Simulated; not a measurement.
# CrPbO4 (Crocoite): a many-body input that goes wrong, and its mend

A first try at the G0W0 gap of CrPbO4 (Crocoite), what the program said, and an input that works.

Method: G0W0 on LDA, plane waves, PAW.

## 1. Set-up

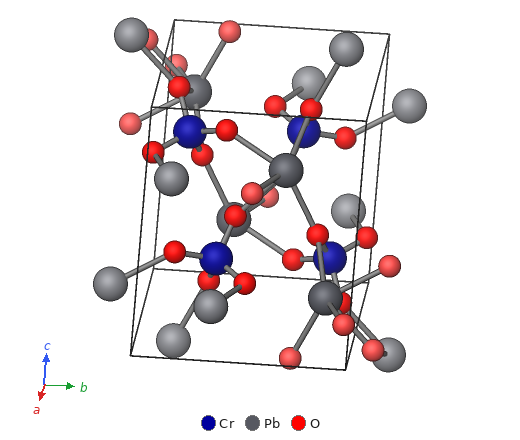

The starting structure, seen slightly off an axis (chromium blue, lead dark grey, oxygen red). Some periodic images of atoms are drawn too.

Geometry: measured cell, ions relaxed with LDA. The runs that relaxed it are not among those shown. Spin-orbit coupling is left out unless a step names it. The default PAW set here is soft_2. Its files were made with PBE.

## 2. First try

input.yaml reads:

```yaml
crystal:
  lattice:
    - [6.79, 0.0, 0.0]
    - [0.0, 7.43, 0.0]
    - [-5.2586571924, 0.0, 6.9533725059]
  atoms:
    - { symbol: Cr, position: [0.6827455781, 0.1648256637, 0.7987421291] }
    - { symbol: Cr, position: [0.3172544219, 0.6648256637, 0.7012578709] }
    - { symbol: Cr, position: [0.3172544219, 0.8351743363, 0.2012578709] }
    - { symbol: Cr, position: [0.6827455781, 0.3351743363, 0.2987421291] }
    - { symbol: Pb, position: [0.1871410961, 0.1341125341, 0.7842370291] }
    - { symbol: Pb, position: [0.8128589039, 0.6341125341, 0.7157629709] }
    - { symbol: Pb, position: [0.8128589039, 0.8658874659, 0.2157629709] }
    - { symbol: Pb, position: [0.1871410961, 0.3658874659, 0.2842370291] }
    - { symbol: O, position: [0.6494316439, 0.0945511798, 0.9623487129] }
    - { symbol: O, position: [0.3505683561, 0.5945511798, 0.5376512871] }
    - { symbol: O, position: [0.3505683561, 0.9054488202, 0.0376512871] }
    - { symbol: O, position: [0.6494316439, 0.4054488202, 0.4623487129] }
    - { symbol: O, position: [0.8549356126, 0.3467126587, 0.8754310506] }
    - { symbol: O, position: [0.1450643874, 0.8467126587, 0.6245689494] }
    - { symbol: O, position: [0.1450643874, 0.6532873413, 0.1245689494] }
    - { symbol: O, position: [0.8549356126, 0.1532873413, 0.3754310506] }
    - { symbol: O, position: [0.1828208078, 0.5129152685, 0.7454805302] }
    - { symbol: O, position: [0.8171791922, 1.0129152685, 0.7545194698] }
    - { symbol: O, position: [0.8171791922, 0.4870847315, 0.2545194698] }
    - { symbol: O, position: [0.1828208078, -0.0129152685, 0.2454805302] }
    - { symbol: O, position: [0.4038137271, 0.2105375638, 0.6106746281] }
    - { symbol: O, position: [0.5961862729, 0.7105375638, 0.8893253719] }
    - { symbol: O, position: [0.5961862729, 0.7894624362, 0.3893253719] }
    - { symbol: O, position: [0.4038137271, 0.2894624362, 0.1106746281] }
kpoints:
  mp_grid: { grid: [2, 2, 2] }
hamiltonian:
  xc: lda
scf:
  occupations: { method: fixed }
gw:
  n_empty_bands: 569
  ecut_chi: 10
  qp_bands: [v4, c4]
  qp_kpoints: band_edges
  screening: { model: contour_deformation }
```

Command:

```
> dft run input.yaml --threads 24 --pin off --max-ram 82944MiB --backend cuda --events-out ev --progress --plain --runs-dir out --devices 1 --max-vram 78GiB
```

Numbers of over 12 decimals in the logs are rounded to 6 here.

What it wrote:

```text
GPUs: using 1 of 1 available (devices: 1).
Engine: dft, aarch64-unknown-linux-gnu
Pseudopotentials: kind: paw
Pseudopotential: Cr, paw, valence charge 14, recommended cutoff 420 eV (normal), Cr.paw
Pseudopotential: Pb, paw, valence charge 14, recommended cutoff 420 eV (normal), Pb.paw
Pseudopotential: O, paw, valence charge 6, recommended cutoff 420 eV (normal), O.paw
Functional definition: SPW92
  exchange = slater_x
  correlation = pw_c
[...]
Crystal: 24 atoms, lattice volume = 350.796 Å³
Basis set: ecut = 420 eV, 6843 PW (Γ)
Bands: 128, of which v1, the nominal top of the filled ones, is band 104 counted from 1 (103 counted from 0)
Symmetry: 4 space group operations
Space group: P21/c (ITA 14), of the structure as read, at distance tolerance 7.1e-5 Å
k-points: 8
Non-local potential: Cr, projectors of the file, l = 0: 3, l = 1: 2, l = 2: 3, l = 3: 1
Non-local potential: Pb, projectors of the file, l = 0: 2, l = 1: 2, l = 2: 2, l = 3: 2
Non-local potential: O, projectors of the file, l = 0: 2, l = 1: 2, l = 2: 1
PAW form: soft (Blöchl's): semilocal exchange-correlation on the pseudo side does not see the compensation charge
PAW frozen core: Cr, regenerated for the run's functional, and the local potential with it (the file was generated under x = pbe(κ = 0.804, μ = 0.219515), c = pbe(β = 0.066725))
PAW frozen core: Pb, regenerated for the run's functional, and the local potential with it (the file was generated under x = pbe(κ = 0.804, μ = 0.219515), c = pbe(β = 0.066725))
PAW frozen core: O, regenerated for the run's functional, and the local potential with it (the file was generated under x = pbe(κ = 0.804, μ = 0.219515), c = pbe(β = 0.066725))
PAW one-centre angular grid: Cr, 590 points (default); XC on 64 Gauss nodes
PAW one-centre angular grid: Pb, 590 points (default); XC on 64 Gauss nodes
PAW one-centre angular grid: O, 110 points (default); XC on 64 Gauss nodes
Initial density: superposition of atomic densities (neutral atoms: chi_scale 0, normalization atom), corrected by the library's trained network
Initial wavefunctions: pseudopotential atomic-orbital guess
[...]
Functional: x = slater, c = lda
SCF iter   1: F=—  HF=-68584.890297 eV  |F-HF|=—  |Δ(HF+E_count)|=         —  Δρ=1.95e-2  dr2=1.33e0  ethr=1.77e-3  ⟨swp⟩=5.0  Hψ=3590  notcnv=0  defer=167
preconditioner: auto → Resta (q_TF=auto, 2.501 Å⁻¹)  ε∞=5.9  [insulator: Δε(μ)=1.662 eV  Ē_g=11.895 eV  n_scr=90 (ndim 8)  ℏωp=26.3 eV  f_vac=0.081  ε∞_Penn≈5.9]
SCF iter   2: F=—  HF=-68584.942695 eV  |F-HF|=—  |Δ(HF+E_count)|=   5.24e-2  Δρ=2.66e-2  dr2=2.58e0  ethr=6.39e-4  ⟨swp⟩=2.0  Hψ=1601  notcnv=0  defer=131
SCF iter   3: F=—  HF=-68584.675790 eV  |F-HF|=—  |Δ(HF+E_count)|=   2.67e-1  Δρ=5.04e-3  dr2=7.38e-2  ethr=6.39e-4  ⟨swp⟩=2.0  Hψ=1355  notcnv=0  defer=130
SCF iter   4: F=—  HF=-68584.659543 eV  |F-HF|=—  |Δ(HF+E_count)|=   1.62e-2  Δρ=1.39e-3  dr2=4.76e-3  ethr=3.55e-5  ⟨swp⟩=2.0  Hψ=1299  notcnv=0  defer=172
SCF iter   5: F=—  HF=-68584.659103 eV  |F-HF|=—  |Δ(HF+E_count)|=   4.39e-4  Δρ=9.99e-4  dr2=3.52e-3  ethr=2.29e-6  ⟨swp⟩=2.0  Hψ=1579  notcnv=0  defer=176
SCF iter   6: F=—  HF=-68584.658605 eV  |F-HF|=—  |Δ(HF+E_count)|=   4.98e-4  Δρ=2.24e-4  dr2=1.62e-4  ethr=1.69e-6  ⟨swp⟩=2.0  Hψ=1275  notcnv=0  defer=159
[...]
SCF iter  10: F=—  HF=-68584.658620 eV  |F-HF|=—  |Δ(HF+E_count)|=   3.55e-7  Δρ=1.15e-5  dr2=6.18e-7  ethr=1.38e-9  ⟨swp⟩=2.0  Hψ=1312  notcnv=0  defer=128
SCF iter  11: F=—  HF=-68584.658620 eV  |F-HF|=—  |Δ(HF+E_count)|=   1.04e-7  Δρ=1.46e-5  dr2=7.58e-7  ethr=2.97e-10  ⟨swp⟩=2.0  Hψ=1528  notcnv=0  defer=128
SCF iter  12: F=-68584.658620 eV  HF=-68584.658620 eV  |F-HF|=1.14e-8  |Δ(HF+E_count)|=   9.85e-8  Δρ=2.81e-6  dr2=3.42e-8  ethr=4.81e-11  ⟨swp⟩=7.8  Hψ=4155  notcnv=0
SCF 1 converged in 12 iterations: F = -68584.658620 eV  dr2 = 3.42e-8
[...]
NSCF: frozen V_eff on 8 k-points
[...]
SCF converged after 12 iterations
[...]
1   101      4.8091   -25.0281     3.7139   -20.6506  0.7770     4.1343     4.1456  root
     1   102      4.8091   -25.0281     3.7139   -20.6506  0.7770     4.1343     4.1456  root
     1   103      4.9616   -25.0849     3.6459   -20.7834  0.7794     4.2955     4.3060  root
     1   104      4.9616   -25.0849     3.6459   -20.7834  0.7794     4.2955     4.3060  root
     1   105      7.9401   -18.7589    -4.4514   -25.6465  0.7695    10.5855    10.3763  root ?
     1   106      7.9401   -18.7589    -4.4514   -25.6465  0.7695    10.5855    10.3763  root ?
     1   107      8.1604   -19.0858    -4.4873   -25.9190  0.7648    10.7255    10.5064  root ?
     1   108      8.1604   -19.0858    -4.4873   -25.9190  0.7648    10.7255    10.5064  root ?
     2   101      4.9017   -25.3964     3.8718   -20.7307  0.7760     4.0911     4.1078  root
     2   102      4.9017   -25.3964     3.8718   -20.7307  0.7760     4.0911     4.1078  root
     2   103      5.1113   -24.1985     2.9800   -21.0054  0.7908     4.8974     4.8983  root
     2   104      5.1113   -24.1985     2.9800   -21.0054  0.7908     4.8974     4.8983  root
     2   105      7.9501   -18.7470    -4.3319   -25.4501  0.7708    10.5153    10.3212  root ?
     2   106      7.9501   -18.7470    -4.3319   -25.4501  0.7708    10.5153    10.3212  root ?
     2   107      8.0233   -18.8308    -4.4151   -25.6557  0.7698    10.6400    10.4332  root ?
     2   108      8.0233   -18.8308    -4.4151   -25.6557  0.7698    10.6400    10.4332  root ?
     3   101      4.9045   -24.5524     3.4759   -20.5170  0.7817     4.3377     4.3450  root
     3   102      4.9045   -24.5524     3.4759   -20.5170  0.7817     4.3377     4.3450  root
     3   103      4.9421   -25.3187     3.7890   -20.7871  0.7782     4.1855     4.1996  root
     3   104      4.9421   -25.3187     3.7890   -20.7871  0.7782     4.1855     4.1996  root
     3   105      7.9847   -18.8056    -4.4503   -25.6640  0.7686    10.6000    10.3928  root ?
     3   106      7.9847   -18.8056    -4.4503   -25.6640  0.7686    10.6000    10.3928  root ?
     3   107      8.0770   -18.9534    -4.4596   -25.8027  0.7674    10.6850    10.4666  root ?
     3   108      8.0770   -18.9534    -4.4596   -25.8027  0.7674    10.6850    10.4666  root ?
     4   101      4.8201   -25.4225     3.9027   -20.7267  0.7767     4.0105     4.0270  root
     4   102      4.9338   -24.5153     3.3091   -20.7587  0.7858     4.4820     4.4864  root
[...]
4   105      7.3084   -17.8693    -4.1499   -24.6710  0.7831    10.1282     9.9602  root ?
     4   106      7.7816   -17.9998    -4.4224   -24.9599  0.7749    10.5322    10.3193  root ?
[...]
6   104      5.2775   -24.3415     3.0472   -20.9754  0.7939     4.9567     4.9586  root
[...]
6   108      7.8966   -18.2937    -4.4298   -25.2126  0.7724    10.6024    10.3856  root ?
     7   101      4.8554   -24.9917     3.6105   -20.7614  0.7795     4.2262     4.2356  root
     7   102      4.8554   -24.9917     3.6105   -20.7614  0.7795     4.2262     4.2356  root
     7   103      5.4068   -23.8447     2.8366   -20.8023  0.7968     5.2002     5.2010  root
     7   104      5.4068   -23.8447     2.8366   -20.8023  0.7968     5.2002     5.2010  root
     7   105      7.7146   -18.3605    -4.3431   -25.2418  0.7751    10.4599    10.2529  root ?
     7   106      7.7146   -18.3605    -4.3431   -25.2418  0.7751    10.4599    10.2529  root ?
     7   107      7.7648   -18.3111    -4.3090   -25.1081  0.7752    10.4516    10.2527  root ?
     7   108      7.7648   -18.3111    -4.3090   -25.1081  0.7752    10.4516    10.2527  root ?
```

Run time: 8.6 s. Hardware: 1 × NVIDIA GB200 (shared by 2 runs) with 24 threads of Arm Neoverse V2, shared host; peak memory 2.5 GiB; 30 s of CPU time.

Reading the cycles: dr2 is the Hartree energy of the density residual (eV), the measure of convergence; HF is the Harris–Foulkes estimate of the energy, which meets the free energy F at convergence.

**Diagnosis.**

The run ended normally, though the input holds a fault or crude settings.

The fault: screening cutoff of 10 eV. Nearly all local fields and short-range correlation are left out.

It printed a gap of 4.60 eV, which is an artefact of the settings.

## 3. A better input

Now the one-shot GW correction: screening in the RPA, then the self-energy of the levels asked for.

input.yaml, as its differences from that of step 2:

```diff
@@ -37,4 +37,4 @@
 gw:
-  n_empty_bands: 569
-  ecut_chi: 10
+  n_empty_bands: 427
+  ecut_chi: 66
   qp_bands: [v4, c4]
```

What it wrote:

```text
GPUs: using 1 of 1 available (devices: 1).
[...]
Crystal: 24 atoms, lattice volume = 350.796 Å³
Basis set: ecut = 420 eV, 6843 PW (Γ)
Bands: 128, of which v1, the nominal top of the filled ones, is band 104 counted from 1 (103 counted from 0)
[... 1 set-up line as in the run before ...]
[...]
k-points: 8
[...]
SCF iter   1: F=—  HF=-68584.890297 eV  |F-HF|=—  |Δ(HF+E_count)|=         —  Δρ=1.95e-2  dr2=1.33e0  ethr=1.77e-3  ⟨swp⟩=5.0  Hψ=3590  notcnv=0  defer=167
[...]
SCF iter   6: F=—  HF=-68584.658605 eV  |F-HF|=—  |Δ(HF+E_count)|=   4.98e-4  Δρ=2.24e-4  dr2=1.62e-4  ethr=1.69e-6  ⟨swp⟩=2.0  Hψ=1275  notcnv=0  defer=159
[...]
SCF iter  10: F=—  HF=-68584.658620 eV  |F-HF|=—  |Δ(HF+E_count)|=   3.55e-7  Δρ=1.15e-5  dr2=6.18e-7  ethr=1.38e-9  ⟨swp⟩=2.0  Hψ=1312  notcnv=0  defer=128
[...]
2   104      5.1113   -24.1985     3.3267   -21.0054  0.7267     5.2446     5.2449  root
     2   105      7.9501   -18.7470    -4.9224   -25.4501  0.7071     9.9576     9.7307  root ?
     2   106      7.9501   -18.7470    -4.9224   -25.4501  0.7071     9.9576     9.7307  root ?
     2   107      8.0233   -18.8308    -4.8928   -25.6557  0.7061    10.0481     9.9554  root ?
     2   108      8.0233   -18.8308    -4.8928   -25.6557  0.7061    10.0481     9.9554  root ?
[...]
7   101      4.8554   -24.9917     4.2339   -20.7614  0.7096     4.8590     4.8590  root
     7   102      4.8554   -24.9917     4.2339   -20.7614  0.7096     4.8590     4.8590  root
     7   103      5.4068   -23.8447     3.1622   -20.8023  0.7348     5.5264     5.5266  root
     7   104      5.4068   -23.8447     3.1622   -20.8023  0.7348     5.5264     5.5266  root
     7   105      7.7146   -18.3605    -4.9516   -25.2418  0.7132     9.7303     9.6444  root ?
     7   106      7.7146   -18.3605    -4.9516   -25.2418  0.7132     9.7303     9.6444  root ?
     7   107      7.7648   -18.3111    -4.8881   -25.1081  0.7132     9.7673     9.6737  root ?
     7   108      7.7648   -18.3111    -4.8881   -25.1081  0.7132     9.7673     9.6737  root ?
[key lines of the parts left out:]
SCF converged after 12 iterations
```

Run time: 7 s. Hardware: 1 × NVIDIA GB200 (shared by 2 runs) with 24 threads; peak memory 2.3 GiB; 20 s of CPU time.

This step gave:

- bands summed: 531
- RPA ε∞ on this mesh (eigenvalues): 4.651, 4.981, 6.693
- plane waves in the screening matrix: 431
- q-points in the mesh: 8
- G0W0 gap on the mesh: 3.560 eV
- k of the valence top: -0.5, 0, -0.5
- k of the conduction bottom: -0.5, 0, 0
- starting gap on the mesh: 1.794 eV
- Z at the valence top: 0.7376
- Z at the conduction bottom: 0.7236
- least direct G0W0 gap on the computed points: 3.638 eV

The gap on the mesh goes from 1.79 eV to 3.56 eV, a correction of +1.77 eV. The program marks an edge row as in doubt. Between the two edge states, bare exchange in place of the xc potential would open the gap by 9.71 eV, and correlation takes back 7.94 eV.

## 4. What came out

| Quantity | Value |
| --- | --- |
| first try | converged after 8.6 s |
| better run | G0W0 gap on the mesh 3.56 eV (2×2×2 mesh, 427 empty bands, screening to 66 eV) |

What this shows: The second run differs in: empty bands and screening cutoff (eV). Bands and cutoff are finite, so the gap is not at the basis limit. The miss can reach some tenths of an eV and take either sign; the mesh is an error of its own. The 2×2×2 mesh is coarse for this cell (its supercell is 14 Å along the shortest edge). The RPA ε∞ on it, from the LDA start, is 4.65, 4.98 and 6.69; such meshes misread the long-range screening, most where the gap is narrow. The runs have no spin polarisation. For a closed low-spin shell that is the natural state; where a d or f shell is open it is a constraint, and the gap is then not the crystal's own. With d states at the gap, one-shot GW leans hard on its start. The many-body steps are scalar-relativistic: spin-orbit coupling is not in them. The program marks a band-edge row as in doubt, so the gap is less sure than its digits.

[Paths, hosts, dates, memory and timing lines, banners, echoed tables and standing remarks are left out of the program output.]

[Logs are printed without paths, hosts, clocks, repeated set-up lines and the standing remarks that a program may print on its own settings, such as how far it seeks lower states.]

[Runs of the session that timed out or met a known fault of the program may be left out.]

[Cells called generated may have been cut or substituted from an entry of the Crystallography Open Database or the Materials Project.]

[Hosts, paths, dates, database ids (printed as entryN), source tags and the programs' standing remarks are cut or masked in the printed files.]
